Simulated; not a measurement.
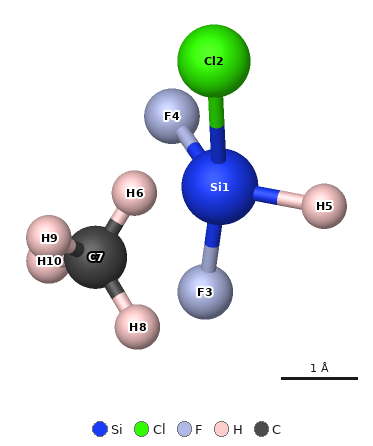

**Figure 1.** The input geometry (ball-and-stick view, seen at a tilt; atoms are numbered from 1 in the order of the input).

## Geometry relaxation of CH$_{5}$ClF$_{2}$Si (part 1 of 2)

The run: geometry relaxation of CH$_{5}$ClF$_{2}$Si. Method and program: RKS PBE0-D4/def2-TZVP.

The geometry is a transition state displaced along its imaginary mode. The reaction was set up to form Si1–C7 and Cl2–H6 and to break Si1–Cl2 and H6–C7 (atoms counted from 1 in the order of the input); sticks are drawn by distance alone. Figures and captions count atoms from 1; the log counts them from 0 in places.

## The program's output
```
Functional definition: PBE0
  name "PBE0"
  cite "Adamo & Barone, J. Chem. Phys. 110, 6158 (1999) doi:10.1063/1.478522"
  cite "Perdew, Burke & Ernzerhof, Phys. Rev. Lett. 77, 3865 (1996) doi:10.1103/PhysRevLett.77.3865"
  parent pbe
  parameter a = 0.25
  parameter kappa = 0.804
  parameter beta = 0.06672455060314922
  exchange = (1 - a)*pbe_x(kappa = kappa, mu = beta*pi^2/3) + a*exact_x
  correlation = pbe_c(beta = beta)
1248 factors; their error is unknown
mean field evaluation 1: about -26938.3052 eV, gradient 6.0e1 eV
mean field evaluation 2: about -26935.4989 eV, gradient 7.4e1 eV
mean field evaluation 4: about -26944.5486 eV, gradient 2.1e0 eV
mean field evaluation 8: about -26944.5604 eV, gradient 5.4e-2 eV
mean field evaluation 16: about -26944.6454 eV, gradient 1.1e-4 eV
mean field -26944.64541417 eV, -990.1974552341 hartree, gradient 8.5e-6 eV, S^2 0.000000; 0 other end points of the search recorded, 0 dependent functions left out
the calculation of the forces begins
reference -26944.64544238 eV, -990.1974562710 hartree; 30, 30 occupied and 167, 167 virtual orbitals, 1248 factors
relax step   1: F+E_penalty+E_count = -26944.82548490 eV  Δ(F+E_penalty+E_count) = +0.000e0 eV  max|allowed force component| = 4.894e0 eV/Å  Δτ_max = 0.0000 Å  (28 SCF iters, accepted)
these checks for a lower state are left out or cut short: starts, cluster_reference, orbital_swaps, neighbouring_geometries, increment
1248 factors; their error is unknown
mean field -26945.08560738 eV, -990.2136320363 hartree, gradient 1.3e-5 eV, S^2 0.000000; 0 other end points of the search recorded, 0 dependent functions left out
[... from here on the field's lines of each further geometry are left out, up to the last ...]
relax step   2: F+E_penalty+E_count = -26945.26266463 eV  Δ(F+E_penalty+E_count) = -4.372e-1 eV  max|allowed force component| = 1.528e0 eV/Å  Δτ_max = 0.1492 Å  (31 SCF iters, accepted)
relax step   3: F+E_penalty+E_count = -26945.67392534 eV  Δ(F+E_penalty+E_count) = -4.113e-1 eV  max|allowed force component| = 1.145e0 eV/Å  Δτ_max = 0.1950 Å  (36 SCF iters, accepted)
relax step   4: F+E_penalty+E_count = -26946.10276547 eV  Δ(F+E_penalty+E_count) = -4.288e-1 eV  max|allowed force component| = 1.408e0 eV/Å  Δτ_max = 0.1965 Å  (36 SCF iters, accepted)
relax step   5: F+E_penalty+E_count = -26946.54430495 eV  Δ(F+E_penalty+E_count) = -4.415e-1 eV  max|allowed force component| = 1.534e0 eV/Å  Δτ_max = 0.1959 Å  (35 SCF iters, accepted)
relax step   6: F+E_penalty+E_count = -26946.87887166 eV  Δ(F+E_penalty+E_count) = -3.346e-1 eV  max|allowed force component| = 2.152e0 eV/Å  Δτ_max = 0.1946 Å  (29 SCF iters, accepted)
relax step   7: F+E_penalty+E_count = -26947.17281021 eV  Δ(F+E_penalty+E_count) = -2.939e-1 eV  max|allowed force component| = 4.151e-1 eV/Å  Δτ_max = 0.1916 Å  (30 SCF iters, accepted)
relax step   8: F+E_penalty+E_count = -26947.32981809 eV  Δ(F+E_penalty+E_count) = -1.570e-1 eV  max|allowed force component| = 2.720e-1 eV/Å  Δτ_max = 0.2000 Å  (29 SCF iters, accepted)
relax step   9: F+E_penalty+E_count = -26947.38890820 eV  Δ(F+E_penalty+E_count) = -5.909e-2 eV  max|allowed force component| = 1.198e-1 eV/Å  Δτ_max = 0.2000 Å  (29 SCF iters, accepted)
relax step  10: F+E_penalty+E_count = -26947.40723894 eV  Δ(F+E_penalty+E_count) = -1.833e-2 eV  max|allowed force component| = 5.440e-2 eV/Å  Δτ_max = 0.1506 Å  (29 SCF iters, accepted)
relax step  11: F+E_penalty+E_count = -26947.41314610 eV  Δ(F+E_penalty+E_count) = -5.907e-3 eV  max|allowed force component| = 8.750e-2 eV/Å  Δτ_max = 0.1153 Å  (29 SCF iters, accepted)
relax step  12: F+E_penalty+E_count = -26947.41505862 eV  Δ(F+E_penalty+E_count) = -1.913e-3 eV  max|allowed force component| = 9.854e-2 eV/Å  Δτ_max = 0.0691 Å  (29 SCF iters, accepted)
relax step  13: F+E_penalty+E_count = -26947.41598713 eV  Δ(F+E_penalty+E_count) = -9.285e-4 eV  max|allowed force component| = 5.981e-2 eV/Å  Δτ_max = 0.0411 Å  (29 SCF iters, accepted)
relax step  14: F+E_penalty+E_count = -26947.41647555 eV  Δ(F+E_penalty+E_count) = -4.884e-4 eV  max|allowed force component| = 3.395e-2 eV/Å  Δτ_max = 0.0414 Å  (29 SCF iters, accepted)
relax step  15: F+E_penalty+E_count = -26947.41698741 eV  Δ(F+E_penalty+E_count) = -5.119e-4 eV  max|allowed force component| = 5.913e-2 eV/Å  Δτ_max = 0.0550 Å  (29 SCF iters, accepted)
relax step  16: F+E_penalty+E_count = -26947.41748442 eV  Δ(F+E_penalty+E_count) = -4.970e-4 eV  max|allowed force component| = 7.929e-2 eV/Å  Δτ_max = 0.0451 Å  (29 SCF iters, accepted)
relax step  17: F+E_penalty+E_count = -26947.41816444 eV  Δ(F+E_penalty+E_count) = -6.800e-4 eV  max|allowed force component| = 8.258e-2 eV/Å  Δτ_max = 0.0575 Å  (29 SCF iters, accepted)
relax step  18: F+E_penalty+E_count = -26947.41896590 eV  Δ(F+E_penalty+E_count) = -8.015e-4 eV  max|allowed force component| = 1.048e-1 eV/Å  Δτ_max = 0.0966 Å  (29 SCF iters, accepted)
relax step  19: F+E_penalty+E_count = -26947.41987162 eV  Δ(F+E_penalty+E_count) = -9.057e-4 eV  max|allowed force component| = 9.054e-2 eV/Å  Δτ_max = 0.0457 Å  (29 SCF iters, accepted)
relax step  20: F+E_penalty+E_count = -26947.42083907 eV  Δ(F+E_penalty+E_count) = -9.675e-4 eV  max|allowed force component| = 1.729e-1 eV/Å  Δτ_max = 0.1447 Å  (29 SCF iters, accepted)
relax step  21: F+E_penalty+E_count = -26947.42254193 eV  Δ(F+E_penalty+E_count) = -1.703e-3 eV  max|allowed force component| = 1.414e-1 eV/Å  Δτ_max = 0.0375 Å  (30 SCF iters, accepted)
relax step  22: F+E_penalty+E_count = -26947.42520217 eV  Δ(F+E_penalty+E_count) = -2.660e-3 eV  max|allowed force component| = 1.374e-1 eV/Å  Δτ_max = 0.1175 Å  (29 SCF iters, accepted)
relax step  23: F+E_penalty+E_count = -26947.42745473 eV  Δ(F+E_penalty+E_count) = -2.253e-3 eV  max|allowed force component| = 1.733e-1 eV/Å  Δτ_max = 0.1943 Å  (28 SCF iters, accepted)
relax step  24: F+E_penalty+E_count = -26947.43015994 eV  Δ(F+E_penalty+E_count) = -2.705e-3 eV  max|allowed force component| = 8.648e-2 eV/Å  Δτ_max = 0.0702 Å  (29 SCF iters, accepted)
relax step  25: F+E_penalty+E_count = -26947.43330341 eV  Δ(F+E_penalty+E_count) = -3.143e-3 eV  max|allowed force component| = 6.542e-2 eV/Å  Δτ_max = 0.1314 Å  (30 SCF iters, accepted)
relax step  26: F+E_penalty+E_count = -26947.43493957 eV  Δ(F+E_penalty+E_count) = -1.636e-3 eV  max|allowed force component| = 8.832e-2 eV/Å  Δτ_max = 0.1254 Å  (30 SCF iters, accepted)
relax step  27: F+E_penalty+E_count = -26947.43577665 eV  Δ(F+E_penalty+E_count) = -8.371e-4 eV  max|allowed force component| = 2.399e-2 eV/Å  Δτ_max = 0.0224 Å  (30 SCF iters, accepted)
relax step  28: F+E_penalty+E_count = -26947.43591081 eV  Δ(F+E_penalty+E_count) = -1.342e-4 eV  max|allowed force component| = 3.454e-3 eV/Å  Δτ_max = 0.0212 Å  (30 SCF iters, accepted)
the calculation of the forces begins
reference -26947.28079028 eV, -990.2943035198 hartree; 30, 30 occupied and 167, 167 virtual orbitals, 1248 factors
relax step  29: F+E_penalty+E_count = -26947.43592569 eV  Δ(F+E_penalty+E_count) = -1.488e-5 eV  max|allowed force component| = 3.659e-3 eV/Å  Δτ_max = 0.0068 Å  (31 SCF iters, accepted)
1248 factors; their error is unknown
mean field evaluation 224: about -26947.1939 eV, gradient 2.8e-1 eV
```

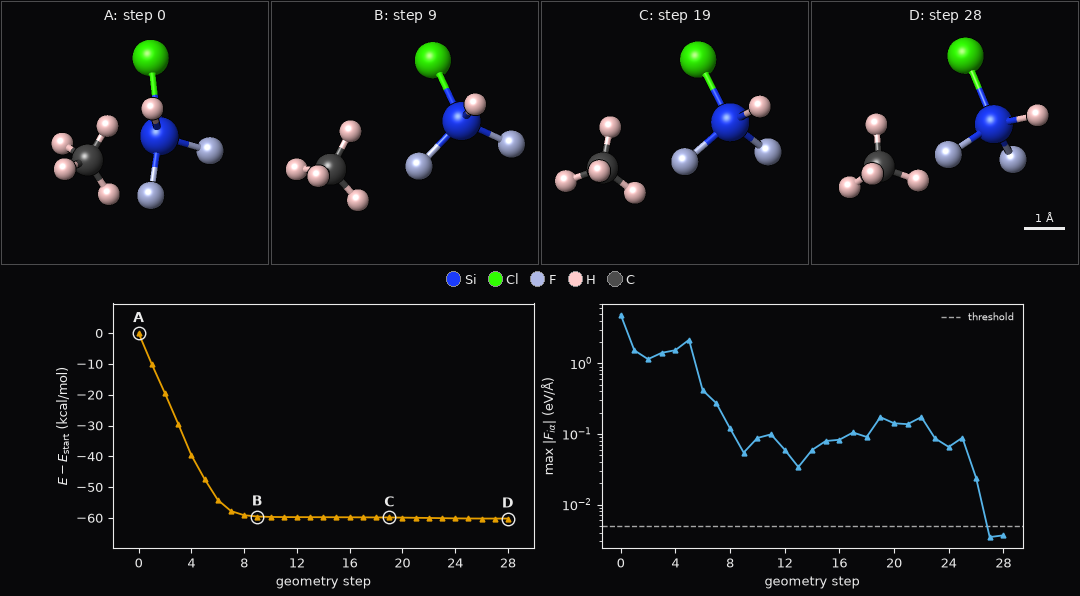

**Figure 2.** Frames of the relaxation (ball-and-stick view, seen at a tilt) above the curves, on which the letters mark them (the first geometry is step 0 here and step 1 in the log).

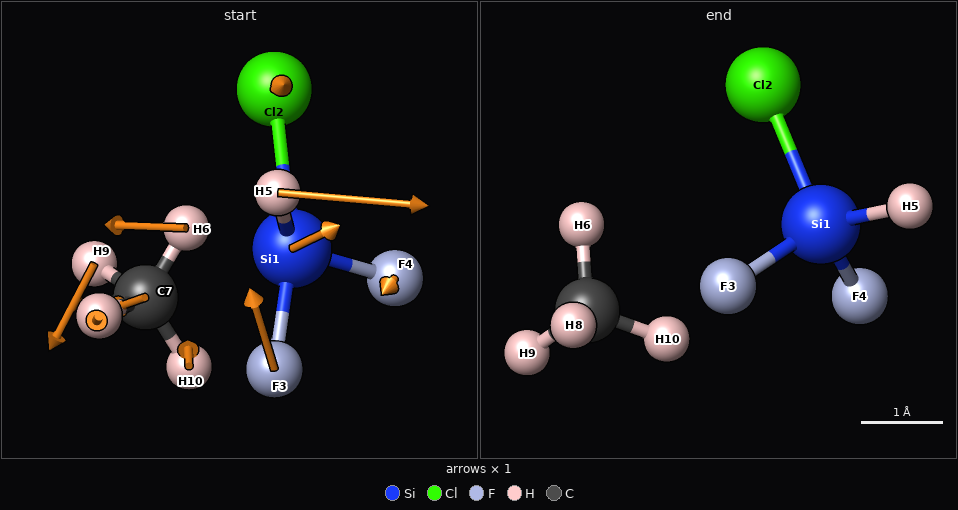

**Figure 3.** Before (left) and after (right) the relaxation, at one scale (ball-and-stick view, seen at a tilt). The orange arrows give the displacements, at true length. The energy falls by 60.2 kcal/mol in 28 geometry steps. The largest force component goes from 4.9 to 0.0037 eV/Å. H5 moves most after the best rigid fit: 1.94 Å. By element the largest moves are H 1.94 Å, F 1.33 Å, Cl 0.99 Å, Si 0.94 Å, C 0.81 Å. Distances before and after: Si1–Cl2 2.271 → 2.018 Å, H6–C7 1.003 → 1.090 Å, Si1–F3 1.641 → 1.577 Å, Si1–H5 1.460 → 1.465 Å. Among the angles that change: Cl2–Si1–F3 165.4° → 109.1°, F4–Si1–H5 132.4° → 109.6°, Cl2–Si1–H5 88.8° → 111.4°. (Atoms are counted from 1 in the order of the input.)

```
mean field -26947.28075803 eV, -990.2943023346 hartree, gradient 2.6e-5 eV, S^2 0.000000; 1 other end points of the search recorded, 0 dependent functions left out
the calculation of the forces begins
reference -26947.28079028 eV, -990.2943035198 hartree; 30, 30 occupied and 167, 167 virtual orbitals, 1248 factors
Total energy: -26947.43595794 eV, -990.3000058260 hartree
Atom 0 at    -1.263192     1.133544    -1.051893 Å, force    -0.000356     0.003659    -0.000570 eV/Å
Atom 1 at    -0.294655     2.405346     0.179296 Å, force     0.000647    -0.001310     0.000998 eV/Å
Atom 2 at    -0.210846     0.397714    -1.967486 Å, force     0.000792    -0.000893     0.000894 eV/Å
Atom 3 at    -2.001010     0.038820    -0.189133 Å, force     0.000367    -0.000857     0.000443 eV/Å
Atom 4 at    -2.236381     1.839024    -1.889159 Å, force    -0.001847    -0.000334    -0.001763 eV/Å
Atom 5 at     1.450706    -0.234511     1.496918 Å, force     0.000409    -0.000006    -0.000644 eV/Å
Atom 6 at     1.201033    -1.162694     0.983518 Å, force     0.000378     0.000916    -0.000118 eV/Å
Atom 7 at     1.421365    -1.061204    -0.078899 Å, force     0.000055    -0.000028    -0.000090 eV/Å
Atom 8 at     1.791762    -1.978155     1.399855 Å, force     0.000292    -0.000831     0.000428 eV/Å
Atom 9 at     0.141119    -1.377783     1.116884 Å, force    -0.000737    -0.000317     0.000422 eV/Å
Dipole moment:    -0.132243     0.180188    -0.096564 e Å
```

## Trajectory as extended XYZ (Å, eV, eV/Å), 21 of the 29 frames kept, from step=1 to step=29
```
10
Properties=species:S:1:pos:R:3:forces:R:3 step=1 energy=-26944.82549
Si   -0.7570    0.5184   -0.5540   -0.6821   0.5431  -0.3546
Cl   -0.1991    2.1191    0.9571   -0.3143  -0.2342  -0.4315
F    -0.8175   -0.8234   -1.4961    0.2545   0.5295   0.5077
F    -2.1469    0.2613    0.1562   -0.0915   0.0894  -0.0242
H    -0.3501    1.4271   -1.6215   -0.1111   0.0631  -0.1656
H     0.5049    0.2206    0.6243   -1.2608   4.1037   0.7600
C     0.8171   -0.7168    0.4541    1.7461  -4.8939  -0.6582
H     1.3958   -0.8643   -0.4606   -0.0800  -0.0198   0.2661
H     1.4739   -0.6345    1.3200    0.2767  -0.3322   0.1135
H     0.0790   -1.5074    0.6204    0.2625   0.1512  -0.0133
10
Properties=species:S:1:pos:R:3:forces:R:3 step=2 energy=-26945.26266
Si   -0.7835    0.5904   -0.5491   -0.5927   0.5202  -0.3719
Cl   -0.3061    2.2102    0.9071   -0.0484  -0.5721  -0.4080
F    -0.7501   -0.7887   -1.4286    0.0623   0.5276   0.3027
F    -2.1826    0.3043    0.1338   -0.1075   0.0474  -0.0649
H    -0.4183    1.4717   -1.6622   -0.1484   0.0173  -0.0902
H     0.5275    0.2358    0.6459   -0.3018   0.9314   0.0923
C     0.8509   -0.7789    0.4613    1.1389  -1.5277   0.5442
H     1.4163   -0.9360   -0.4533   -0.0946   0.0985   0.0556
H     1.5358   -0.7508    1.3173    0.0897  -0.2001  -0.0243
H     0.1101   -1.5579    0.6277    0.0026   0.1574  -0.0354
10
Properties=species:S:1:pos:R:3:forces:R:3 step=4 energy=-26946.10276
Si   -0.9772    0.8297   -0.6487   -0.5740  -0.8620  -0.5580
Cl   -0.3897    2.2026    0.7974    0.2059  -0.2612  -0.1337
F    -0.6721   -0.6237   -1.3343    0.1363   1.1561   0.6331
F    -2.3736    0.4358   -0.0044   -0.0796   0.3003  -0.3000
H    -0.7251    1.6375   -1.8378   -0.3857   0.2026  -0.1634
H     0.6304    0.1332    0.6628    0.6036  -1.4079  -0.0351
C     1.0305   -0.9316    0.5914   -0.0593   1.2158   0.5869
H     1.5236   -1.0702   -0.3643    0.1031  -0.0624   0.0178
H     1.7344   -0.9708    1.4272   -0.0045  -0.2307  -0.1177
H     0.2187   -1.6425    0.7107    0.0542  -0.0506   0.0700
10
Properties=species:S:1:pos:R:3:forces:R:3 step=5 energy=-26946.54430
Si   -1.0929    0.9163   -0.7106   -0.1121  -1.2602  -0.8367
Cl   -0.3668    2.1536    0.7461    0.1355  -0.1955  -0.0794
F    -0.6375   -0.5469   -1.2867   -0.0834   1.5340   0.6862
F    -2.4890    0.4898   -0.0919   -0.0554   0.4293  -0.3469
H    -0.8781    1.7223   -1.9259   -0.5453   0.0249   0.0846
H     0.7128    0.0551    0.7091    0.3739  -0.5730   0.1330
C     1.1057   -0.9726    0.6561   -0.2589   0.5365   0.0195
H     1.5688   -1.0981   -0.3216    0.1446  -0.1460   0.1681
H     1.8128   -1.0596    1.4731    0.1659  -0.2766   0.0600
H     0.2640   -1.6599    0.7522    0.2352  -0.0736   0.1115
10
Properties=species:S:1:pos:R:3:forces:R:3 step=7 energy=-26947.17281
Si   -1.2649    1.0421   -0.8295    0.0735  -0.3501  -0.3897
Cl   -0.3576    2.0809    0.6384    0.0651   0.1322   0.0627
F    -0.6103   -0.3451   -1.2210    0.0853   0.2764   0.0969
F    -2.6784    0.6286   -0.2698   -0.2250   0.2747  -0.1824
H    -1.2018    1.8439   -2.0624   -0.3819   0.0161   0.1445
H     0.8650   -0.0426    0.8255    0.0842   0.2320   0.2015
C     1.2322   -1.0516    0.7597   -0.0257  -0.4151  -0.2206
H     1.6801   -1.1862   -0.2256    0.1127  -0.0504   0.1078
H     1.9547   -1.2392    1.5474    0.0829  -0.0833   0.0682
H     0.3808   -1.7308    0.8372    0.1289  -0.0325   0.1111
```

Run time: the PBE0-D4/def2-TZVP run behind this (10 atoms in its input) took 28 s (wall time) on 8 threads of Intel Xeon 6975P-C. The command was `dft run in.yaml --threads 8 --pin off --events-out ev --progress --plain --max-ram 19148MiB`. The host was shared, and the program was a development build.
